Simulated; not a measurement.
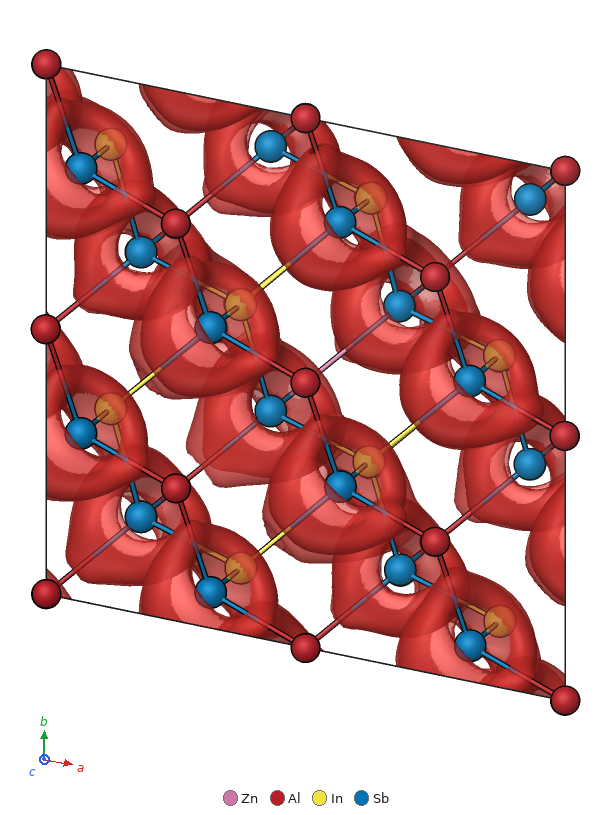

Figure 1: Zn on an aluminium site in AlInSb2 (64-site supercell, charge −1 at the neutral defect's positions). Change of density from the neutral defect, for each electron added, positive where density is gained: red surfaces at +0.001, none at −0.001 1/Å³, in the supercell (defect at the centre) seen along the c axis (the regions close to the nuclei are left out). Cores are masked to 0.8 Å (Zn), 0.8 Å (Al), 0.9 Å (In) and 0.9 Å (Sb).

Host space group P-4m2; k mesh 1×1×1 (Γ alone, too coarse to place levels well against the band edges), Gaussian smearing of 0.05 eV; spin-polarised; the charge is compensated by a uniform background, with no correction for the cell's size. The host cell comes from a database of computed structures, not from a measurement. The defect started at one place with small seeded moments; other sites and spin states weren't tried.

All numbers below come from DFT PBE, scalar-relativistic, plane waves, PAW.

Core electrons are frozen (PAW), so the fields are smoothed inside the atomic spheres.

Question: Where does the charge come from or go?

Answer: The map is the change of the whole density, so it holds the host's screening as well as the carrier: under 10 % of it stands above the even share that like atoms far from the site hold, and about 10 % lies on the five atoms within 2.7 Å of the site, out of 64.
Shares are sums over atomic cells sized by the Bader volumes.
Neither charge state keeps a moment in this calculation; in the one with an odd electron count both spins share partly filled bands, which isn't shown to be the ground state.
The neutral cell has no gap at its Fermi level: its highest electrons sit in a partly filled band, so moments needn't be whole; PBE's narrow gaps, its spreading of carriers and the small cell can add to this.

Time and hardware: 4 timed runs behind this (inputs of 64 atoms) took 14 s to 2.4 min of wall time each, on 8 threads of Arm Neoverse V1. Launch command: `dft run input.yaml --threads 8 --pin off --max-ram 16384MiB --backend cpu --events-out ev --progress --plain --runs-dir out`. The machines were shared with other jobs. The program was a development build.
